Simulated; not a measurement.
# GeMo2: what a guessed cell relaxes into

The task: take a trial cell of GeMo2 to zero force and stress.

Computed with an electronic-structure code (DFT PBE, scalar-relativistic, plane waves, PAW, unless a step's input says otherwise).

## 1. The starting structure

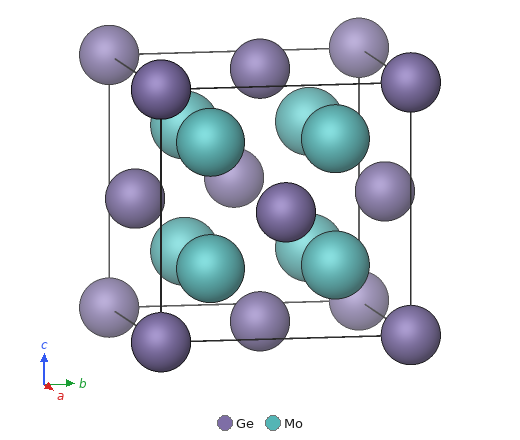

The starting structure, seen slightly off an axis (germanium purple, molybdenum teal). Atoms on the faces are drawn again on the opposite ones. The cell drawn here is the conventional one.

Coordinates:

```
Ge Mo
1.0
     0.00000    3.00459    3.00459
     3.00459    0.00000    3.00459
     3.00459    3.00459    0.00000
Ge Mo
1 2
Cartesian
  0.0000 0.0000 0.0000
  1.5023 1.5023 1.5023
  4.5069 4.5069 4.5069
```

A structure generator made this guess: species swapped into a database cell of In2Pt (Fm-3m, No. 225), with Mo on the In sites and Ge on the Pt sites. Lengths come from tabulated atomic sizes and are only a guess.

## 2. Probe: one point on a coarse mesh

Contents of input.yaml:

```yaml
crystal:
  lattice:
    - [0.0, 3.00458833, 3.00458833]
    - [3.00458833, 0.0, 3.00458833]
    - [3.00458833, 3.00458833, 0.0]
  atoms:
    - { symbol: Ge, position: [0.0, 0.0, 0.0] }
    - { symbol: Mo, position: [0.25, 0.25, 0.25] }
    - { symbol: Mo, position: [0.75, 0.75, 0.75] }
basis:
  ecutwfc: 420
kpoints:
  mp_grid: { grid: [6, 6, 6] }
hamiltonian:
  xc: pbe
scf:
  occupations: { method: gaussian, width: 0.1 }
  lower_state_search: "off"
output:
  forces: true
  stress: true
  eigenvalues: true
```

Started as:

```sh
$ dft run input.yaml --threads 1 --pin off --max-ram 2560MiB --backend cpu --events-out ev --progress --plain --runs-dir out
```

What it wrote, shortened:

```text
[...]
SCF converged after 7 iterations
Free energy (F): -14205.185496 eV
[...]
E sigma→0 (E₀):  -14205.171271 eV
Entropy (-TS):   -0.028449 eV (-9.483 meV/atom)
Fermi energy:    15.544369 eV
[...]
--- Forces (eV/Å), atoms counted from 1 ---
  atom   1  Ge    -0.00000000    -0.00000000     0.00000000
  atom   2  Mo     0.00000000    -0.00000000     0.00000000
  atom   3  Mo     0.00000000    -0.00000000     0.00000000
[...]
--- Stress (GPa, compression-positive) ---
       -5.121955       0.000000      -0.000000
        0.000000      -5.121955       0.000000
       -0.000000      -0.000000      -5.121955
  P = ⅓ Tr σ = -5.1220 GPa (-51.220 kbar)
--- Band table (eV; the first three rows and the last of 16) ---
  k-point 0: bands = ["-45.4863", "-45.3765", "-19.6875", "-19.6875", "-19.6875", "-19.3715", "-19.3715", "-19.3715", "-8.5722", "-8.5722", "-8.5722", "-8.5497", "-8.5497", "5.0192", "11.0476", "11.0476", "11.0476", "12.4931", "12.4931", "17.1043", "17.1043", "17.1043", "17.6061", [...]
[...]
```

Wall time 1.1 s (1 thread of Arm Neoverse V2, shared host); peak memory 0.31 GiB.

From the probe: pressure -5.1 GPa, largest force 0.00 eV/Å, gap on this mesh none (metal). A guess like this is first relaxed loosely on the coarse mesh.

## 3. Rough relaxation on the coarse mesh

input.yaml: that of step 2 with these lines changed.

```diff
@@ -22 +22,6 @@
   eigenvalues: true
+relax:
+  adjacent_minimum: "off"
+  f_tol: 0.04
+  max_steps: 70
+  cell: { stress_tol: 0.4 }
```

Started as:

```sh
$ dft run input.yaml --threads 1 --pin off --max-ram 2560MiB --backend cpu --events-out ev --progress --plain --runs-dir out
```

What it wrote:

```text
Warning: RAYON_NUM_THREADS=1 ignored (pool sized by the plan → 1); use --threads N
Engine: dft, aarch64-unknown-linux-gnu
Pseudopotentials: kind: paw
Pseudopotential: Ge, paw, valence charge 14, recommended cutoff 420 eV (normal), Ge.paw
Pseudopotential: Mo, paw, valence charge 14, recommended cutoff 420 eV (normal), Mo.paw
Functional definition: PBE
  parameter kappa = 0.804
  parameter beta = 0.06672455060314922
  exchange = pbe_x(kappa = kappa, mu = beta*pi^2/3)
  correlation = pbe_c(beta = beta)
Crystal: 3 atoms, lattice volume = 54.248 Å³
Basis set: ecut = 420 eV, 1067 PW (Γ), exchange–correlation on 60×60×60 points (8 copies of the dense FFT grid, shifted against one another)
Bands: 26, of which v1, the nominal top of the filled ones, is band 21 counted from 1 (20 counted from 0)
Symmetry: 48 space group operations
Space group: Fm-3m (ITA 225), of the structure as read, at distance tolerance 3.8e-5 Å
k-points: 16 of 216
Non-local potential: Ge, projectors of the file, l = 0: 2, l = 1: 2, l = 2: 3, l = 3: 1
Non-local potential: Mo, projectors of the file, l = 0: 3, l = 1: 2, l = 2: 2, l = 3: 1
PAW form: soft (Blöchl's): semilocal exchange-correlation on the pseudo side does not see the compensation charge
PAW one-centre angular grid: Ge, 590 points (default); XC on 64 Gauss nodes
PAW one-centre angular grid: Mo, 590 points (default); XC on 64 Gauss nodes
Initial density: superposition of atomic densities (neutral atoms: chi_scale 0, normalization atom), corrected by the library's trained network
Initial wavefunctions: pseudopotential atomic-orbital guess
Functional: x = pbe(κ = 0.804, μ = 0.2195149727645171), c = pbe(β = 0.06672455060314922)
SCF iter   1: F=—  HF=-14205.185593 eV  |F-HF|=—  |Δ(HF+E_count)|=         —  Δρ=3.56e-3  dr2=6.25e-3  ethr=1.77e-3  ⟨swp⟩=5.3  Hψ=1602  notcnv=0
preconditioner: auto → Kerker (q_TF=auto, 2.614 Å⁻¹)  [metal: Δε(μ)=0.044 eV  Ē_g=12.910 eV  σ=0.100 eV  W_gap=0.24  n_scr=14 (ndim 8)  ℏωp=25.7 eV  f_vac=0.000  D(μ)=5.71/eV (n_scr^D=64)]
SCF iter   2: F=—  HF=-14205.185850 eV  |F-HF|=—  |Δ(HF+E_count)|=   2.57e-4  Δρ=1.97e-3  dr2=2.06e-3  ethr=1.49e-5  ⟨swp⟩=1.9  Hψ=630  notcnv=0
SCF iter   3: F=—  HF=-14205.185557 eV  |F-HF|=—  |Δ(HF+E_count)|=   2.93e-4  Δρ=4.54e-4  dr2=1.60e-4  ethr=4.91e-6  ⟨swp⟩=2.1  Hψ=531  notcnv=0
SCF iter   4: F=—  HF=-14205.185503 eV  |F-HF|=—  |Δ(HF+E_count)|=   5.37e-5  Δρ=2.28e-4  dr2=4.91e-5  ethr=3.81e-7  ⟨swp⟩=2.0  Hψ=566  notcnv=0
SCF iter   5: F=—  HF=-14205.185495 eV  |F-HF|=—  |Δ(HF+E_count)|=   8.50e-6  Δρ=9.63e-5  dr2=6.98e-6  ethr=1.17e-7  ⟨swp⟩=2.0  Hψ=570  notcnv=0
SCF iter   6: F=—  HF=-14205.185496 eV  |F-HF|=—  |Δ(HF+E_count)|=   7.98e-7  Δρ=2.67e-5  dr2=3.14e-7  ethr=1.66e-8  ⟨swp⟩=2.0  Hψ=529  notcnv=0
SCF iter   7: F=-14205.185496 eV  HF=-14205.185496 eV  |F-HF|=3.24e-8  |Δ(HF+E_count)|=   1.54e-7  Δρ=9.49e-6  dr2=3.90e-8  ethr=2.38e-10  ⟨swp⟩=4.9  Hψ=1389  notcnv=0
SCF 1 converged in 7 iterations: F = -14205.185496 eV  dr2 = 3.90e-8
relax step   1: F+E_penalty+E_count = -14205.18549571 eV  Δ(F+E_penalty+E_count) = +0.000e0 eV  max|allowed force component| = 1.850e-17 eV/Å  Δτ_max = 0.0000 Å  P = -5.122 GPa  Ω = 54.248 Å³  (7 SCF iters, dr2 threshold 1.00e-7 eV, accepted)
Crystal: 3 atoms, lattice volume = 51.049 Å³
Basis set: ecut = 420 eV, 965 PW (Γ), exchange–correlation on 60×60×60 points (8 copies of the dense FFT grid, shifted against one another)
Initial density: handed on by an earlier stage of this run
Initial wavefunctions: those handed on with the density
iter 1 solved again at ethr=2.44e-5 eV; its pass at ethr=3.10e-3 eV (dr2=1.03e-2 eV) is discarded
SCF iter   1: F=—  HF=-14205.189185 eV  |F-HF|=—  |Δ(HF+E_count)|=         —  Δρ=3.78e-3  dr2=1.04e-2  ethr=2.44e-5  ⟨swp⟩=1.6  Hψ=2312  notcnv=0
preconditioner: auto → Kerker (q_TF=auto, 2.641 Å⁻¹)  [metal: Δε(μ)=0.055 eV  Ē_g=13.273 eV  σ=0.100 eV  W_gap=0.30  n_scr=14 (ndim 8)  ℏωp=26.5 eV  f_vac=0.000  D(μ)=5.11/eV (n_scr^D=58)]
SCF iter   2: F=—  HF=-14205.187865 eV  |F-HF|=—  |Δ(HF+E_count)|=   1.32e-3  Δρ=2.34e-3  dr2=3.79e-3  ethr=2.44e-5  ⟨swp⟩=1.8  Hψ=439  notcnv=0
SCF iter   3: F=—  HF=-14205.187198 eV  |F-HF|=—  |Δ(HF+E_count)|=   6.67e-4  Δρ=5.89e-4  dr2=2.45e-4  ethr=9.02e-6  ⟨swp⟩=2.2  Hψ=571  notcnv=0
SCF iter   4: F=—  HF=-14205.187091 eV  |F-HF|=—  |Δ(HF+E_count)|=   1.07e-4  Δρ=2.13e-4  dr2=4.44e-5  ethr=5.83e-7  ⟨swp⟩=2.0  Hψ=594  notcnv=0
SCF iter   5: F=—  HF=-14205.187083 eV  |F-HF|=—  |Δ(HF+E_count)|=   7.93e-6  Δρ=7.91e-5  dr2=5.91e-6  ethr=1.06e-7  ⟨swp⟩=2.0  Hψ=599  notcnv=0
SCF iter   6: F=-14205.187083 eV  HF=-14205.187083 eV  |F-HF|=1.13e-8  |Δ(HF+E_count)|=   4.97e-7  Δρ=2.10e-5  dr2=2.70e-7  ethr=7.14e-10  ⟨swp⟩=3.5  Hψ=1693  notcnv=0
the search or the solves at the SCF's close seem to have found levels that the self-consistency loop had missed (the run counts 1). By its estimate they hold under 1e-12 electrons; where the run keeps them, the occupations were computed again with them
SCF 2 converged in 6 iterations: F = -14205.187083 eV  dr2 = 2.70e-7
relax step   2: F+E_penalty+E_count = -14205.18708296 eV  Δ(F+E_penalty+E_count) = -1.587e-3 eV  max|allowed force component| = 7.401e-17 eV/Å  Δτ_max = 0.0000 Å  P = +5.632 GPa  Ω = 51.049 Å³  energy of the carried Pulay correction = +7.601e-4 eV  (6 SCF iters, dr2 threshold 3.00e-7 eV, accepted)
Crystal: 3 atoms, lattice volume = 52.676 Å³
iter 1 solved again at ethr=6.89e-6 eV; its pass at ethr=3.10e-3 eV (dr2=2.89e-3 eV) is discarded
SCF iter   1: F=—  HF=-14205.213580 eV  |F-HF|=—  |Δ(HF+E_count)|=         —  Δρ=1.96e-3  dr2=2.92e-3  ethr=6.89e-6  ⟨swp⟩=1.2  Hψ=1971  notcnv=0
preconditioner: auto → Kerker (q_TF=auto, 2.627 Å⁻¹)  [metal: Δε(μ)=0.048 eV  Ē_g=13.042 eV  σ=0.100 eV  W_gap=0.27  n_scr=14 (ndim 8)  ℏωp=26.1 eV  f_vac=0.000  D(μ)=5.47/eV (n_scr^D=64)]
SCF iter   2: F=—  HF=-14205.213227 eV  |F-HF|=—  |Δ(HF+E_count)|=   3.53e-4  Δρ=1.21e-3  dr2=1.07e-3  ethr=6.89e-6  ⟨swp⟩=1.8  Hψ=439  notcnv=0
SCF iter   3: F=—  HF=-14205.213045 eV  |F-HF|=—  |Δ(HF+E_count)|=   1.82e-4  Δρ=3.14e-4  dr2=7.22e-5  ethr=2.54e-6  ⟨swp⟩=2.4  Hψ=593  notcnv=0
SCF iter   4: F=—  HF=-14205.213023 eV  |F-HF|=—  |Δ(HF+E_count)|=   2.20e-5  Δρ=1.15e-4  dr2=1.37e-5  ethr=1.72e-7  ⟨swp⟩=2.0  Hψ=589  notcnv=0
SCF iter   5: F=—  HF=-14205.213021 eV  |F-HF|=—  |Δ(HF+E_count)|=   2.38e-6  Δρ=4.12e-5  dr2=1.48e-6  ethr=3.25e-8  ⟨swp⟩=2.9  Hψ=657  notcnv=0
SCF iter   6: F=-14205.213021 eV  HF=-14205.213021 eV  |F-HF|=5.97e-10  |Δ(HF+E_count)|=   5.66e-8  Δρ=1.10e-5  dr2=8.24e-8  ethr=7.14e-10  ⟨swp⟩=5.2  Hψ=1527  notcnv=0
SCF 3 converged in 6 iterations: F = -14205.213021 eV  dr2 = 8.24e-8
relax step   3: F+E_penalty+E_count = -14205.21302052 eV  Δ(F+E_penalty+E_count) = -2.594e-2 eV  max|allowed force component| = 4.780e-17 eV/Å  Δτ_max = 0.0000 Å  P = -0.281 GPa  Ω = 52.676 Å³  energy of the carried Pulay correction = +3.679e-4 eV  (6 SCF iters, dr2 threshold 3.00e-7 eV, accepted)
Initial wavefunctions: pseudopotential atomic-orbital guess (no wavefunctions were taken with the density)
iter 1 solved again at ethr=7.36e-8 eV; its pass at ethr=3.10e-3 eV (dr2=3.09e-5 eV) is discarded
SCF iter   1: F=—  HF=-14205.212626 eV  |F-HF|=—  |Δ(HF+E_count)|=         —  Δρ=5.20e-5  dr2=2.43e-7  ethr=7.36e-8  ⟨swp⟩=3.6  Hψ=2764  notcnv=0
preconditioner: auto → Kerker (q_TF=auto, 2.627 Å⁻¹)  [metal: Δε(μ)=0.049 eV  Ē_g=13.073 eV  σ=0.100 eV  W_gap=0.27  n_scr=14 (ndim 8)  ℏωp=26.1 eV  f_vac=0.000  D(μ)=5.43/eV (n_scr^D=64)]
SCF iter   2: F=—  HF=-14205.212628 eV  |F-HF|=—  |Δ(HF+E_count)|=   2.73e-6  Δρ=2.94e-5  dr2=1.12e-7  ethr=5.78e-10  ⟨swp⟩=2.2  Hψ=640  notcnv=0
SCF iter   3: F=—  HF=-14205.212628 eV  |F-HF|=—  |Δ(HF+E_count)|=   6.93e-8  Δρ=9.25e-6  dr2=2.33e-8  ethr=2.67e-10  ⟨swp⟩=2.7  Hψ=760  notcnv=0
SCF iter   4: F=—  HF=-14205.212628 eV  |F-HF|=—  |Δ(HF+E_count)|=   6.61e-9  Δρ=2.65e-6  dr2=4.75e-9  ethr=5.55e-11  ⟨swp⟩=2.1  Hψ=639  notcnv=0
iter 5 did not close the SCF: its close was put off for the readings that it lacked (scf_convergence_deferred on its scf_iter line)
SCF iter   5: F=-14205.212628 eV  HF=-14205.212628 eV  |F-HF|=4.91e-11  |Δ(HF+E_count)|=  8.20e-10  Δρ=6.45e-7  dr2=3.49e-10  ethr=1.13e-11  ⟨swp⟩=2.4  Hψ=586  notcnv=0
SCF iter   6: F=-14205.212628 eV  HF=-14205.212628 eV  |F-HF|=1.82e-12  |Δ(HF+E_count)|=  7.28e-12  Δρ=1.21e-7  dr2=6.61e-12  ethr=1.00e-12  ⟨swp⟩=2.0  Hψ=1254  notcnv=0
SCF 4 converged in 6 iterations: F = -14205.212628 eV  dr2 = 6.61e-12
relax step   4: F+E_penalty+E_count = -14205.21262843 eV  Δ(F+E_penalty+E_count) = +3.921e-4 eV  max|allowed force component| = 8.481e-17 eV/Å  Δτ_max = 0.0000 Å  P = -0.278 GPa  Ω = 52.676 Å³  stress off target by 2.78e-1 GPa  SCF on the basis re-selected at this cell (its energy is not comparable with the rows above)  (6 SCF iters)
basis re-selected at this cell: Δ(F+E_penalty+E_count) = +3.921e-4 eV, ΔP = +0.002 GPa vs the last step (what re-selecting the basis moved, of the pressure what is left beyond the Pulay correction that the steps carried, after the strain that the cell walked since its last selection, with what the two solves' SCF thresholds leave and, on support functions, any second-order correction that the steps lacked; it is no measure of the basis error at this ecutwfc). This SCF's stress stands 2.78e-1 GPa from its target on what of the cell is left free (relax.cell.stress_tol is 4.00e-1 GPa) and its largest allowed force component is 8.48e-17 eV/Å (relax.f_tol is 4.00e-2 eV/Å): within both
SCF converged after 6 iterations
Free energy (F): -14205.212628 eV
Harris-Foulkes:  -14205.212628 eV  (|F-HF|=1.82e-12)
Internal energy: -14205.185458 eV  (E = F + TS)
E sigma→0 (E₀):  -14205.199043 eV
Entropy (-TS):   -0.027170 eV (-9.057 meV/atom)
Fermi energy:    16.114862 eV
--- Per-component energies (eV) ---
  E_band       = -283.321585
  E_kinetic    = 994.626729
  E_local      = -4144.604016  (includes V_loc(G=0)·N_el)
  E_nonlocal   = 708.661885
  E_hartree    = 1641.801346
  E_xc         = -441.771624
  E_vxc        = -521.660868  (∫ρ·V_xc dr)
  E_paw        = -8424.448785  (= ΣΔE_a)
  E_vpaw       = -603.948403  (= ΣTr[D̂ρ^β])
  E_aug_tail   = 0.000426  (compensation charges beyond the density's cutoff)
  E_ewald      = -4539.451419
  E_smearing   = -0.027170  (= −TS)
  E_closure    = 0.000000  (closes the sum)
  Σ components = -14205.212628   (vs F -14205.212628, Δ=0.00e0)
--- Forces (eV/Å), atoms counted from 1 ---
  atom   1  Ge    -0.00000000     0.00000000    -0.00000000
  atom   2  Mo     0.00000000     0.00000000    -0.00000000
  atom   3  Mo    -0.00000000    -0.00000000    -0.00000000
  max |Σ_I F_I| component: 8.33e-17 eV/Å
--- Stress (GPa, compression-positive) ---
       -0.278298       0.000000       0.000000
        0.000000      -0.278298      -0.000000
        0.000000      -0.000000      -0.278298
  P = ⅓ Tr σ = -0.2783 GPa (-2.783 kbar)
--- Band table (eV; the first three rows and the last of 16) ---
  k-point 0: bands = ["-44.8981", "-44.7733", "-19.1205", "-19.1205", "-19.1205", "-18.7716", "-18.7716", "-18.7716", "-8.0204", "-8.0204", "-8.0204", "-7.9981", "-7.9981", "5.4381", "11.4581", "11.4581", "11.4581", "12.9402", "12.9402", "17.7502", "17.7502", "17.7502", "18.2636", "19.4534", "19.4534", "22.4635"]
  k-point 1: bands = ["-44.8896", "-44.7815", "-19.1008", "-19.0986", "-19.0986", "-18.8027", "-18.7966", "-18.7966", "-8.0254", "-8.0220", "-8.0220", "-7.9973", "-7.9973", "5.7191", "11.3486", "11.6836", "11.6836", "13.1923", "13.1923", "17.1093", "17.3588", "17.3588", "18.4189", "18.4189", "19.1040", "20.3376"]
  k-point 2: bands = ["-44.8664", "-44.8040", "-19.0468", "-19.0377", "-19.0377", "-18.8789", "-18.8635", "-18.8635", "-8.0356", "-8.0255", "-8.0255", "-7.9954", "-7.9954", "6.3410", "11.3225", "12.2422", "12.2422", "13.9293", "13.9293", "16.0029", "16.3885", "16.3885", "16.8324", "16.8324", "17.6378", "20.9999"]
  k-point 15: bands = ["-44.8449", "-44.8243", "-19.2247", "-19.1881", "-19.0646", "-18.8454", "-18.7228", "-18.6997", "-8.0399", "-8.0345", "-8.0315", "-7.9946", "-7.9933", "6.9885", "11.2090", "12.5526", "13.2260", "13.9978", "14.2171", "14.5068", "15.9752", "16.1911", "16.5280", "16.7687", "17.4516", "19.6718"]
--- Relaxed structure (3 steps of the walk, 3 accepted, 1 SCFs on fresh bases) ---
  F+E_penalty+E_count = -14205.21262843 eV   max|allowed force component| = 8.481e-17 eV/Å   (the final SCF, on the basis selected at the relaxed cell)
  cell:  # Å, volume = 52.6759 Å³
    - [-6.751367943586657e-34, 2.975275512211659, 2.975275512211659]
    - [2.975275512211659, -3.8215290246716928e-34, 2.975275512211659]
    - [2.975275512211659, 2.975275512211659, 1.6559959106910668e-34]
  atoms:
    - { symbol: Ge, position: [6.062200067346587e-35, -7.703640195724048e-35, 4.454145161919177e-35] }
    - { symbol: Mo, position: [0.25, 0.25, 0.25] }
    - { symbol: Mo, position: [0.75, 0.75, 0.75] }
```

Wall time 4.8 s (1 thread of Arm Neoverse V2, shared host); peak memory 0.32 GiB.

The steps of the relaxation:

```csv
step,energy from step 1 (eV/cell),largest force component (eV/Å),pressure (GPa),volume (Å³)
1,0.0000,0.0000,-5.12,54.25
2,-0.0016,0.0000,5.63,51.05
3,-0.0275,0.0000,-0.28,52.68
4,-0.0271,0.0000,-0.28,52.68
```

Step 1 is the start. Step 4 repeats the geometry before it on a plane-wave basis chosen anew for that cell, so its energy need not be comparable with the rows above.

Lengths and angles in the start's conventional setting:

|  | before | after | change |
| --- | --- | --- | --- |
| a (Å) | 6.009 | 5.951 | -1.0 % |
| b (Å) | 6.009 | 5.951 | -1.0 % |
| c (Å) | 6.009 | 5.951 | -1.0 % |
| volume (Å³/atom) | 18.08 | 17.56 | -2.9 % |
| shortest distance (Å) | 2.602 | 2.577 | -1.0 % |
| space group (0.01 Å) | Fm-3m | Fm-3m | same |

Forces and stress were held to the start's 48 operations: a distortion of lower symmetry was not tested.

## 4. Spin check on a coarse mesh

Contents of input.yaml:

```yaml
crystal:
  lattice:
    - [0.0, 2.9752755122, 2.9752755122]
    - [2.9752755122, 0.0, 2.9752755122]
    - [2.9752755122, 2.9752755122, 0.0]
  atoms:
    - { symbol: Ge, position: [0.0, 0.0, 0.0] }
    - { symbol: Mo, position: [0.25, 0.25, 0.25], spin: 1.0 }
    - { symbol: Mo, position: [0.75, 0.75, 0.75], spin: 1.0 }
basis:
  ecutwfc: 420
kpoints:
  mp_grid: { grid: [6, 6, 6] }
hamiltonian:
  xc: pbe
scf:
  occupations: { method: gaussian, width: 0.1 }
  lower_state_search: "off"
output:
  forces: true
  stress: true
  eigenvalues: true
  populations: true
magnetization:
  spin_polarized: true
```

Started as:

```sh
$ dft run input.yaml --threads 1 --pin off --max-ram 2560MiB --backend cpu --events-out ev --progress --plain --runs-dir out
```

What it wrote, shortened:

```text
[...]
SCF converged after 15 iterations
Magnetization: 0.9126 μB (21.4563 up, 20.5437 down)
Absolute magnetization: 0.9273 μB (∫|ρ↑−ρ↓|, with the PAW one-centre terms)
Spin contamination: 0.0025 ħ² per cell (⟨S²⟩ above its minimum at these occupations)
Per-site moments (μB) at R_I (Å): [(0.009149508362360347, 1.0628739729394698), (0.345904022590694, 1.06287397293947), (0.3459040225906941, 1.0628739729394698)]
[...]
        0.057324       0.000000      -0.000000
        0.000000       0.057324       0.000000
       -0.000000      -0.000000       0.057324
  P = ⅓ Tr σ = 0.0573 GPa (0.573 kbar)
--- Band table (eV; the first three rows and the last of 32) ---
[... band rows left out ...]
[...]
--- Löwdin populations: 3 sites ---
  site symbol       q [e]    m [muB]
     0     Ge     14.2823    -0.0181
     1     Mo     13.7897     0.4633
     2     Mo     13.7897     0.4633
  spilling = 0.003292 (of n_electrons = 42.000000)
```

Run time: 4 s. Hardware: 1 thread of Arm Neoverse V2, shared host; peak memory 0.32 GiB.

Per atom:

| atom | moment in the atom's sphere (μB) | Löwdin electrons |
| --- | --- | --- |
| Ge1 | 0.01 | 14.28 |
| Mo2 | 0.35 | 13.79 |
| Mo3 | 0.35 | 13.79 |

The same cell is solved with trial moments on Mo. The largest site moment that stays is 0.35 μB and the cell's total 0.91 μB. The workflow keeps spin only above 0.25 μB on a site, so spin is kept from here on.

(Part 1 of 3 ends here.)
